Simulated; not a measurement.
# Geometry relaxation, with input and output: EuMn2P2 (part 1 of 2)

The run: geometry relaxation of EuMn2P2 (P-3m1, 5 atoms in the cell). Method and program: DFT PBE, scalar-relativistic, plane waves, PAW, spin-polarised.

The structure derives from an entry of the Crystallography Open Database. Figures and captions count atoms from 1; the log counts them from 0 in places.

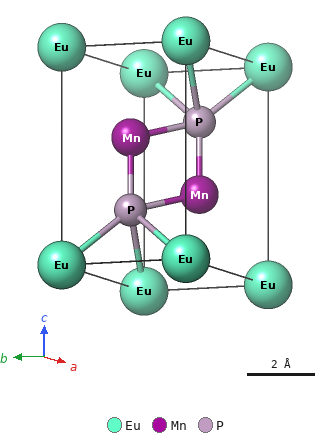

The starting structure (ball-and-stick view of the cell of the calculation, seen at an oblique angle). An atom can appear more than once, as a periodic image.

The input:
```yaml
crystal:
  lattice:
    - [3.8122964109, -2.6e-09, 0.0]
    - [-1.9061482031, 3.3015455399, 0.0]
    - [0.0, 0.0, 6.8324557374]
  atoms:
    - { symbol: Eu, position: [0.0, 0.0, 0.0], spin: 7.22 }
    - { symbol: Mn, position: [0.3333333333, 0.6666666667, 0.6158502934], spin: 2.14 }
    - { symbol: Mn, position: [0.6666666667, 0.3333333333, 0.3841497066], spin: 2.14 }
    - { symbol: P, position: [0.3333333333, 0.6666666667, 0.2831294557] }
    - { symbol: P, position: [0.6666666667, 0.3333333333, 0.7168705443] }
basis:
  ecutwfc: 420
kpoints:
  mp_grid: { grid: [9, 9, 6] }
hamiltonian:
  xc: pbe
scf:
  occupations: { method: gaussian, width: 0.05 }
  lower_state_search: "off"
output:
  forces: true
  stress: true
  eigenvalues: true
  populations: true
  hubbard: { sites: [{ species: Eu, l: f }] }
magnetization:
  spin_polarized: true
relax:
  adjacent_minimum: "off"
  f_tol: 0.005
  max_steps: 80
  cell: { stress_tol: 0.05 }
```

Run on 8 threads of Arm Neoverse V2, 24 GiB of memory available, shared host.

Launched with:
```bash
dft run input.yaml --threads 8 --pin off --max-ram 14336MiB --backend cpu --events-out ev --progress --plain --runs-dir out
```

The program's output:
```
Eu: projections on atomic orbitals take those of the free atom [Kr 4d10] 4f7 5s2 5p6 5d0 6s2, of charge +0.00 (hamiltonian.pseudopotentials.projection_atoms); the dataset's partial waves leave at most 1.0e-3 of an orbital's norm unspanned inside its sphere
Engine: dft, aarch64-unknown-linux-gnu
Pseudopotentials: kind: paw
Pseudopotential: Eu, paw, valence charge 17, recommended cutoff 420 eV (normal), Eu.paw
Pseudopotential: Mn, paw, valence charge 15, recommended cutoff 420 eV (normal), Mn.paw
Pseudopotential: P, paw, valence charge 5, recommended cutoff 420 eV (normal), P.paw
Functional definition: PBE
  parameter kappa = 0.804
  parameter beta = 0.06672455060314922
  exchange = pbe_x(kappa = kappa, mu = beta*pi^2/3)
  correlation = pbe_c(beta = beta)
Crystal: 5 atoms, lattice volume = 85.997 Å³
Basis set: ecut = 420 eV, 1667 PW (Γ), exchange–correlation on 54×54×96 points (8 copies of the dense FFT grid, shifted against one another)
Bands: 42, of which v1, the nominal top of the filled ones, is band 29 counted from 1 (28 counted from 0)
Symmetry: 12 space group operations
Space group: P-3m1 (ITA 164), of the structure as read, at distance tolerance 4.4e-5 Å
Magnetic group: BNS 164.85 (UNI 1315), of the structure as read, at distance tolerance 4.4e-5 Å
k-points: 62 of 486
Non-local potential: Eu, projectors of the file, l = 0: 3, l = 1: 2, l = 2: 2, l = 3: 3
Non-local potential: Mn, projectors of the file, l = 0: 3, l = 1: 2, l = 2: 3, l = 3: 1
Non-local potential: P, projectors of the file, l = 0: 2, l = 1: 2, l = 2: 2
PAW form: soft (Blöchl's): semilocal exchange-correlation on the pseudo side does not see the compensation charge
PAW one-centre angular grid: Eu, 590 points (default); XC on 64 Gauss nodes
PAW one-centre angular grid: Mn, 590 points (default); XC on 64 Gauss nodes
PAW one-centre angular grid: P, 110 points (default); XC on 64 Gauss nodes
Initial density: superposition of atomic densities (chi_scale 0.1, normalization cell)
Starting moments: Σ|m| = 11.5 μB on 3 of 5 sites
Initial wavefunctions: pseudopotential atomic-orbital guess
Functional: x = pbe(κ = 0.804, μ = 0.2195149727645171), c = pbe(β = 0.06672455060314922)
SCF iter   1: F=—  HF=-18077.032344 eV  |F-HF|=—  |Δ(HF+E_count)|=         —  Δρ=1.73e-1 (↑1.73e-1 ↓1.64e-1)  dr2=2.60e0  dr2_m=2.21e1  M=10.815 μB ∫|m|=11.136 μB  β_m=0.30  ethr=3.10e-3  ⟨swp⟩=7.3  Hψ=21463  notcnv=0  defer=1
preconditioner: auto → Kerker (q_TF=auto, 2.548 Å⁻¹)  [metal: Δε(μ)=0.011 eV  Ē_g=8.540 eV  σ=0.050 eV  W_gap=0.13  n_scr=22 (ndim 8)  ℏωp=25.0 eV  f_vac=0.000  D(μ)=6.26/eV (n_scr^D=66)]
spin=Collinear: Kerker preconditioning applied to the charge; magnetization (m = ρ↑ − ρ↓) channel mixes plain (no charge-response kernel on spin).
SCF iter   2: F=—  HF=-18078.231718 eV  |F-HF|=—  |Δ(HF+E_count)|=    1.20e0  Δρ=1.39e-1 (↑1.39e-1 ↓1.15e-1)  dr2=1.31e0  dr2_m=1.26e1  M=10.967 μB ∫|m|=11.325 μB  β_m=1.00  ethr=3.10e-3  ⟨swp⟩=2.5  Hψ=7721  notcnv=0  defer=433
SCF iter   3: F=—  HF=-18075.729298 eV  |F-HF|=—  |Δ(HF+E_count)|=    2.50e0  Δρ=7.47e-2 (↑7.47e-2 ↓2.17e-2)  dr2=1.15e1  dr2_m=8.05e-1  M=9.967 μB ∫|m|=10.395 μB  β_m=0.30  ethr=2.29e-3  ⟨swp⟩=3.0  Hψ=9612  notcnv=0  defer=423
SCF iter   4: F=—  HF=-18077.107628 eV  |F-HF|=—  |Δ(HF+E_count)|=    1.38e0  Δρ=1.62e-2 (↑1.21e-2 ↓1.62e-2)  dr2=9.58e-2  dr2_m=1.47e-1  M=10.669 μB ∫|m|=11.150 μB  β_m=1.00  ethr=2.29e-3  ⟨swp⟩=2.4  Hψ=7823  notcnv=0  defer=413
SCF iter   5: F=—  HF=-18078.002920 eV  |F-HF|=—  |Δ(HF+E_count)|=   8.95e-1  Δρ=9.59e-3 (↑9.59e-3 ↓4.34e-3)  dr2=1.15e-1  dr2_m=2.56e-2  M=10.808 μB ∫|m|=11.317 μB  β_m=1.00  ethr=1.68e-4  ⟨swp⟩=3.1  Hψ=9400  notcnv=0  defer=402
SCF iter   6: F=—  HF=-18078.573830 eV  |F-HF|=—  |Δ(HF+E_count)|=   5.71e-1  Δρ=2.56e-3 (↑1.32e-3 ↓2.56e-3)  dr2=2.14e-2  dr2_m=7.96e-4  M=10.784 μB ∫|m|=11.298 μB  β_m=0.30  ethr=1.68e-4  ⟨swp⟩=2.7  Hψ=9201  notcnv=0  defer=397
SCF iter   7: F=—  HF=-18078.996488 eV  |F-HF|=—  |Δ(HF+E_count)|=   4.23e-1  Δρ=5.27e-3 (↑5.27e-3 ↓2.95e-3)  dr2=5.48e-2  dr2_m=3.54e-3  M=10.835 μB ∫|m|=11.349 μB  β_m=1.00  ethr=3.75e-5  ⟨swp⟩=2.2  Hψ=9492  notcnv=0  defer=401
SCF iter   8: F=—  HF=-18079.197790 eV  |F-HF|=—  |Δ(HF+E_count)|=   2.01e-1  Δρ=5.55e-3 (↑5.55e-3 ↓1.14e-3)  dr2=2.12e-2  dr2_m=8.20e-3  M=10.759 μB ∫|m|=11.271 μB  β_m=0.30  ethr=3.75e-5  ⟨swp⟩=2.5  Hψ=9142  notcnv=0  defer=405
SCF iter   9: F=—  HF=-18079.274436 eV  |F-HF|=—  |Δ(HF+E_count)|=   7.66e-2  Δρ=8.94e-4 (↑8.52e-4 ↓8.94e-4)  dr2=3.46e-4  dr2_m=5.06e-4  M=10.811 μB ∫|m|=11.324 μB  β_m=1.00  ethr=3.72e-5  ⟨swp⟩=2.0  Hψ=7355  notcnv=0  defer=405
SCF iter  10: F=—  HF=-18079.314787 eV  |F-HF|=—  |Δ(HF+E_count)|=   4.04e-2  Δρ=6.64e-4 (↑6.64e-4 ↓5.33e-4)  dr2=9.84e-4  dr2_m=1.14e-4  M=10.828 μB ∫|m|=11.342 μB  β_m=1.00  ethr=6.07e-7  ⟨swp⟩=2.2  Hψ=8382  notcnv=0  defer=405
SCF iter  11: F=—  HF=-18079.334804 eV  |F-HF|=—  |Δ(HF+E_count)|=   2.00e-2  Δρ=5.99e-4 (↑5.99e-4 ↓3.05e-4)  dr2=9.09e-5  dr2_m=1.50e-4  M=10.827 μB ∫|m|=11.341 μB  β_m=0.30  ethr=6.07e-7  ⟨swp⟩=2.1  Hψ=8264  notcnv=0  defer=405
SCF iter  12: F=—  HF=-18079.344087 eV  |F-HF|=—  |Δ(HF+E_count)|=   9.28e-3  Δρ=4.46e-4 (↑2.97e-4 ↓4.46e-4)  dr2=1.39e-4  dr2_m=9.35e-5  M=10.837 μB ∫|m|=11.352 μB  β_m=1.00  ethr=1.59e-7  ⟨swp⟩=2.0  Hψ=7711  notcnv=0  defer=405
SCF iter  13: F=—  HF=-18079.349037 eV  |F-HF|=—  |Δ(HF+E_count)|=   4.95e-3  Δρ=1.07e-3 (↑1.07e-3 ↓1.19e-4)  dr2=9.57e-4  dr2_m=2.65e-4  M=10.833 μB ∫|m|=11.348 μB  β_m=0.30  ethr=1.59e-7  ⟨swp⟩=2.0  Hψ=8291  notcnv=0  defer=405
SCF iter  14: F=—  HF=-18079.351259 eV  |F-HF|=—  |Δ(HF+E_count)|=   2.22e-3  Δρ=3.16e-4 (↑3.16e-4 ↓2.87e-4)  dr2=4.59e-5  dr2_m=6.04e-5  M=10.847 μB ∫|m|=11.362 μB  β_m=1.00  ethr=1.59e-7  ⟨swp⟩=2.0  Hψ=7210  notcnv=0  defer=403
SCF iter  15: F=—  HF=-18079.352468 eV  |F-HF|=—  |Δ(HF+E_count)|=   1.21e-3  Δρ=8.11e-4 (↑8.11e-4 ↓2.62e-4)  dr2=7.71e-4  dr2_m=1.28e-4  M=10.858 μB ∫|m|=11.375 μB  β_m=1.00  ethr=8.05e-8  ⟨swp⟩=2.0  Hψ=7297  notcnv=0  defer=403
SCF iter  16: F=—  HF=-18079.353122 eV  |F-HF|=—  |Δ(HF+E_count)|=   6.55e-4  Δρ=3.58e-4 (↑3.58e-4 ↓1.89e-4)  dr2=1.97e-4  dr2_m=2.64e-5  M=10.859 μB ∫|m|=11.375 μB  β_m=0.30  ethr=8.05e-8  ⟨swp⟩=2.0  Hψ=7382  notcnv=0  defer=403
Mixer restart at iter 16: flushing history
spin-set hold released at iteration 16 (site moments' squared step at or under half its running peak, from the soft ceiling on): the magnetisation degrees of freedom join the quasi-Newton model from the next iteration; the mixer history was flushed
SCF iter  17: F=—  HF=-18079.353441 eV  |F-HF|=—  |Δ(HF+E_count)|=   3.19e-4  Δρ=9.82e-4 (↑9.82e-4 ↓1.05e-4)  dr2=9.22e-4  dr2_m=2.11e-4  M=10.850 μB ∫|m|=11.367 μB  β_m=0.29  ethr=8.05e-8  ⟨swp⟩=2.0  Hψ=7974  notcnv=0  defer=403
SCF iter  18: F=—  HF=-18079.353569 eV  |F-HF|=—  |Δ(HF+E_count)|=   1.28e-4  Δρ=1.04e-3 (↑1.04e-3 ↓3.99e-4)  dr2=1.54e-3  dr2_m=2.08e-4  M=10.869 μB ∫|m|=11.386 μB  β_m=0.06  ethr=8.05e-8  ⟨swp⟩=2.0  Hψ=8462  notcnv=0  defer=403
SCF iter  19: F=—  HF=-18079.353556 eV  |F-HF|=—  |Δ(HF+E_count)|=   1.37e-5  Δρ=2.22e-4 (↑2.22e-4 ↓1.60e-4)  dr2=5.99e-6  dr2_m=2.81e-5  M=10.860 μB ∫|m|=11.376 μB  β_m=0.15  ethr=8.05e-8  ⟨swp⟩=2.0  Hψ=7993  notcnv=0  defer=403
SCF iter  20: F=—  HF=-18079.353658 eV  |F-HF|=—  |Δ(HF+E_count)|=   1.03e-4  Δρ=2.75e-4 (↑2.75e-4 ↓1.30e-4)  dr2=3.61e-5  dr2_m=2.87e-5  M=10.862 μB ∫|m|=11.379 μB  β_m=0.32  ethr=1.05e-8  ⟨swp⟩=2.0  Hψ=7743  notcnv=0  defer=403
SCF iter  21: F=—  HF=-18079.353721 eV  |F-HF|=—  |Δ(HF+E_count)|=   6.25e-5  Δρ=6.35e-5 (↑6.35e-5 ↓2.93e-5)  dr2=1.25e-6  dr2_m=1.58e-6  M=10.873 μB ∫|m|=11.391 μB  β_m=0.30  ethr=1.05e-8  ⟨swp⟩=2.1  Hψ=8368  notcnv=0  defer=403
SCF iter  22: F=—  HF=-18079.353721 eV  |F-HF|=—  |Δ(HF+E_count)|=   3.86e-7  Δρ=5.05e-5 (↑5.05e-5 ↓2.72e-5)  dr2=8.54e-7  dr2_m=1.11e-6  M=10.875 μB ∫|m|=11.393 μB  β_m=0.65  ethr=2.18e-9  ⟨swp⟩=2.1  Hψ=7126  notcnv=0  defer=403
SCF iter  23: F=—  HF=-18079.353722 eV  |F-HF|=—  |Δ(HF+E_count)|=   5.44e-7  Δρ=7.25e-5 (↑7.25e-5 ↓1.30e-5)  dr2=4.14e-6  dr2_m=1.25e-6  M=10.875 μB ∫|m|=11.394 μB  β_m=0.82  ethr=1.50e-9  ⟨swp⟩=1.7  Hψ=6102  notcnv=0  defer=403  recentre
SCF iter  24: F=—  HF=-18079.353722 eV  |F-HF|=—  |Δ(HF+E_count)|=   1.46e-7  Δρ=1.48e-5 (↑1.48e-5 ↓3.03e-6)  dr2=2.81e-7  dr2_m=3.71e-8  M=10.875 μB ∫|m|=11.394 μB  β_m=0.77  ethr=1.50e-9  ⟨swp⟩=2.0  Hψ=6100  notcnv=0  defer=403
SCF iter  25: F=-18079.353722 eV  HF=-18079.353722 eV  |F-HF|=1.39e-8  |Δ(HF+E_count)|=   1.06e-8  Δρ=3.80e-6 (↑3.80e-6 ↓8.08e-7)  dr2=1.52e-8  dr2_m=3.04e-9  M=10.875 μB ∫|m|=11.394 μB  ethr=1.75e-10  ⟨swp⟩=11.2  Hψ=24782  notcnv=0
SCF 1 converged in 25 iterations: F = -18079.353722 eV  dr2 = 1.52e-8
  greatest PAW one-centre occupation: 1.000 electrons in one spin orbital (limit 2), on the Mn atom at site 2 (counted from 0), in its partial waves of l = 1
relax step   1: F+E_penalty+E_count = -18079.35372155 eV  Δ(F+E_penalty+E_count) = +0.000e0 eV  max|allowed force component| = 4.507e-2 eV/Å  Δτ_max = 0.0000 Å  P = -0.015 GPa  Ω = 85.997 Å³  (25 SCF iters, dr2 threshold 1.00e-7 eV, accepted)
Crystal: 5 atoms, lattice volume = 85.846 Å³
Initial density: handed on by an earlier stage of this run
Starting moments: Σ|m| = 11.5 μB on 3 of 5 sites; this step starts from the density that it was given
Initial wavefunctions: those handed on with the density
iter 1 solved again at ethr=8.83e-7 eV; its pass at ethr=3.10e-3 eV (dr2=5.03e-4 eV) is discarded
SCF iter   1: F=—  HF=-18079.354035 eV  |F-HF|=—  |Δ(HF+E_count)|=         —  Δρ=5.72e-4 (↑5.72e-4 ↓3.28e-4)  dr2=4.46e-4  dr2_m=5.95e-5  M=10.868 μB ∫|m|=11.385 μB  β_m=0.30  ethr=8.83e-7  ⟨swp⟩=2.1  Hψ=21825  notcnv=0
preconditioner: auto → Kerker (q_TF=auto, 2.548 Å⁻¹)  [metal: Δε(μ)=0.012 eV  Ē_g=8.846 eV  σ=0.050 eV  W_gap=0.13  n_scr=22 (ndim 8)  ℏωp=25.0 eV  f_vac=0.000  D(μ)=4.91/eV (n_scr^D=36)]
spin=Collinear: Kerker preconditioning applied to the charge; magnetization (m = ρ↑ − ρ↓) channel mixes plain (no charge-response kernel on spin).
SCF iter   2: F=—  HF=-18079.354059 eV  |F-HF|=—  |Δ(HF+E_count)|=   2.39e-5  Δρ=9.65e-4 (↑9.65e-4 ↓2.89e-4)  dr2=1.19e-3  dr2_m=2.36e-4  M=10.880 μB ∫|m|=11.398 μB  β_m=0.19  ethr=7.83e-7  ⟨swp⟩=2.0  Hψ=6105  notcnv=0  recentre
SCF iter   3: F=—  HF=-18079.354019 eV  |F-HF|=—  |Δ(HF+E_count)|=   4.00e-5  Δρ=3.10e-4 (↑3.10e-4 ↓2.28e-4)  dr2=1.27e-4  dr2_m=2.30e-5  M=10.870 μB ∫|m|=11.388 μB  β_m=0.24  ethr=7.83e-7  ⟨swp⟩=1.5  Hψ=5648  notcnv=0
SCF iter   4: F=—  HF=-18079.354021 eV  |F-HF|=—  |Δ(HF+E_count)|=   1.29e-6  Δρ=1.44e-4 (↑1.43e-4 ↓1.44e-4)  dr2=4.92e-5  dr2_m=1.29e-5  M=10.873 μB ∫|m|=11.391 μB  β_m=0.25  ethr=2.23e-7  ⟨swp⟩=1.5  Hψ=5553  notcnv=0
SCF iter   5: F=—  HF=-18079.354018 eV  |F-HF|=—  |Δ(HF+E_count)|=   2.70e-6  Δρ=5.25e-5 (↑4.12e-5 ↓5.25e-5)  dr2=8.02e-6  dr2_m=1.09e-6  M=10.871 μB ∫|m|=11.390 μB  β_m=0.57  ethr=8.63e-8  ⟨swp⟩=1.1  Hψ=5225  notcnv=0
SCF iter   6: F=—  HF=-18079.354019 eV  |F-HF|=—  |Δ(HF+E_count)|=   5.97e-7  Δρ=8.53e-5 (↑8.53e-5 ↓1.09e-5)  dr2=9.65e-6  dr2_m=1.37e-6  M=10.872 μB ∫|m|=11.390 μB  β_m=0.57  ethr=1.41e-8  ⟨swp⟩=2.3  Hψ=7393  notcnv=0
SCF iter   7: F=—  HF=-18079.354018 eV  |F-HF|=—  |Δ(HF+E_count)|=   4.00e-7  Δρ=1.16e-5 (↑1.16e-5 ↓4.11e-6)  dr2=2.43e-7  dr2_m=2.61e-8  M=10.871 μB ∫|m|=11.389 μB  β_m=0.79  ethr=1.41e-8  ⟨swp⟩=1.0  Hψ=5209  notcnv=0
SCF iter   8: F=-18079.354018 eV  HF=-18079.354018 eV  |F-HF|=1.53e-8  |Δ(HF+E_count)|=   9.75e-9  Δρ=3.61e-6 (↑3.61e-6 ↓1.52e-6)  dr2=1.04e-8  dr2_m=3.65e-9  M=10.871 μB ∫|m|=11.389 μB  ethr=2.23e-10  ⟨swp⟩=6.2  Hψ=20193  notcnv=0
SCF 2 converged in 8 iterations: F = -18079.354018 eV  dr2 = 1.04e-8
relax step   2: F+E_penalty+E_count = -18079.35401817 eV  Δ(F+E_penalty+E_count) = -2.966e-4 eV  max|allowed force component| = 9.656e-3 eV/Å  Δτ_max = 0.0042 Å  P = +0.108 GPa  Ω = 85.846 Å³  energy of the carried Pulay correction = +4.634e-5 eV  (8 SCF iters, dr2 threshold 1.27e-7 eV, accepted)
Crystal: 5 atoms, lattice volume = 85.928 Å³
iter 1 solved again at ethr=2.26e-7 eV; its pass at ethr=3.10e-3 eV (dr2=1.29e-4 eV) is discarded
SCF iter   1: F=—  HF=-18079.354044 eV  |F-HF|=—  |Δ(HF+E_count)|=         —  Δρ=3.25e-4 (↑3.25e-4 ↓2.56e-4)  dr2=1.11e-4  dr2_m=3.93e-5  M=10.878 μB ∫|m|=11.396 μB  β_m=0.30  ethr=2.26e-7  ⟨swp⟩=2.0  Hψ=23984  notcnv=0
preconditioner: auto → Kerker (q_TF=auto, 2.548 Å⁻¹)  [metal: Δε(μ)=0.007 eV  Ē_g=8.842 eV  σ=0.050 eV  W_gap=0.08  n_scr=22 (ndim 8)  ℏωp=25.0 eV  f_vac=0.000  D(μ)=4.87/eV (n_scr^D=36)]
spin=Collinear: Kerker preconditioning applied to the charge; magnetization (m = ρ↑ − ρ↓) channel mixes plain (no charge-response kernel on spin).
SCF iter   2: F=—  HF=-18079.354063 eV  |F-HF|=—  |Δ(HF+E_count)|=   1.90e-5  Δρ=5.12e-4 (↑5.12e-4 ↓1.73e-4)  dr2=2.88e-4  dr2_m=7.35e-5  M=10.873 μB ∫|m|=11.391 μB  β_m=0.24  ethr=1.95e-7  ⟨swp⟩=1.5  Hψ=6690  notcnv=0
SCF iter   3: F=—  HF=-18079.354056 eV  |F-HF|=—  |Δ(HF+E_count)|=   7.37e-6  Δρ=2.08e-4 (↑2.08e-4 ↓2.02e-4)  dr2=5.60e-5  dr2_m=1.85e-5  M=10.878 μB ∫|m|=11.397 μB  β_m=0.26  ethr=1.95e-7  ⟨swp⟩=1.5  Hψ=5640  notcnv=0
SCF iter   4: F=—  HF=-18079.354049 eV  |F-HF|=—  |Δ(HF+E_count)|=   6.96e-6  Δρ=1.11e-4 (↑1.08e-4 ↓1.11e-4)  dr2=1.54e-5  dr2_m=7.91e-6  M=10.878 μB ∫|m|=11.396 μB  β_m=0.15  ethr=9.82e-8  ⟨swp⟩=1.0  Hψ=5208  notcnv=0
SCF iter   5: F=—  HF=-18079.354051 eV  |F-HF|=—  |Δ(HF+E_count)|=   2.24e-6  Δρ=7.55e-5 (↑6.24e-5 ↓7.55e-5)  dr2=5.34e-6  dr2_m=3.29e-6  M=10.878 μB ∫|m|=11.397 μB  β_m=0.56  ethr=2.70e-8  ⟨swp⟩=1.1  Hψ=5222  notcnv=0
SCF iter   6: F=—  HF=-18079.354052 eV  |F-HF|=—  |Δ(HF+E_count)|=   1.43e-6  Δρ=5.63e-5 (↑5.63e-5 ↓9.02e-6)  dr2=3.34e-6  dr2_m=6.61e-7  M=10.880 μB ∫|m|=11.398 μB  β_m=0.57  ethr=9.37e-9  ⟨swp⟩=2.0  Hψ=7524  notcnv=0
SCF iter   7: F=—  HF=-18079.354052 eV  |F-HF|=—  |Δ(HF+E_count)|=   1.28e-7  Δρ=2.03e-5 (↑2.03e-5 ↓4.55e-6)  dr2=2.73e-7  dr2_m=1.02e-7  M=10.881 μB ∫|m|=11.399 μB  β_m=0.78  ethr=5.86e-9  ⟨swp⟩=1.4  Hψ=5425  notcnv=0
SCF iter   8: F=—  HF=-18079.354052 eV  |F-HF|=—  |Δ(HF+E_count)|=   5.81e-9  Δρ=1.06e-5 (↑1.06e-5 ↓3.64e-6)  dr2=1.40e-7  dr2_m=2.47e-8  M=10.881 μB ∫|m|=11.400 μB  β_m=0.80  ethr=4.79e-10  ⟨swp⟩=1.7  Hψ=5606  notcnv=0
SCF iter   9: F=-18079.354052 eV  HF=-18079.354052 eV  |F-HF|=3.63e-8  |Δ(HF+E_count)|=   2.23e-9  Δρ=4.26e-6 (↑4.26e-6 ↓1.58e-6)  dr2=3.40e-8  dr2_m=2.97e-9  M=10.881 μB ∫|m|=11.400 μB  ethr=9.95e-11  ⟨swp⟩=4.0  Hψ=19692  notcnv=0
SCF 3 converged in 9 iterations: F = -18079.354052 eV  dr2 = 3.40e-8
```

The PBE cell relaxation behind this (5 atoms in its input) took 21 s of wall time on 8 threads of Arm Neoverse V2. The machine was shared, and the program was a development build.
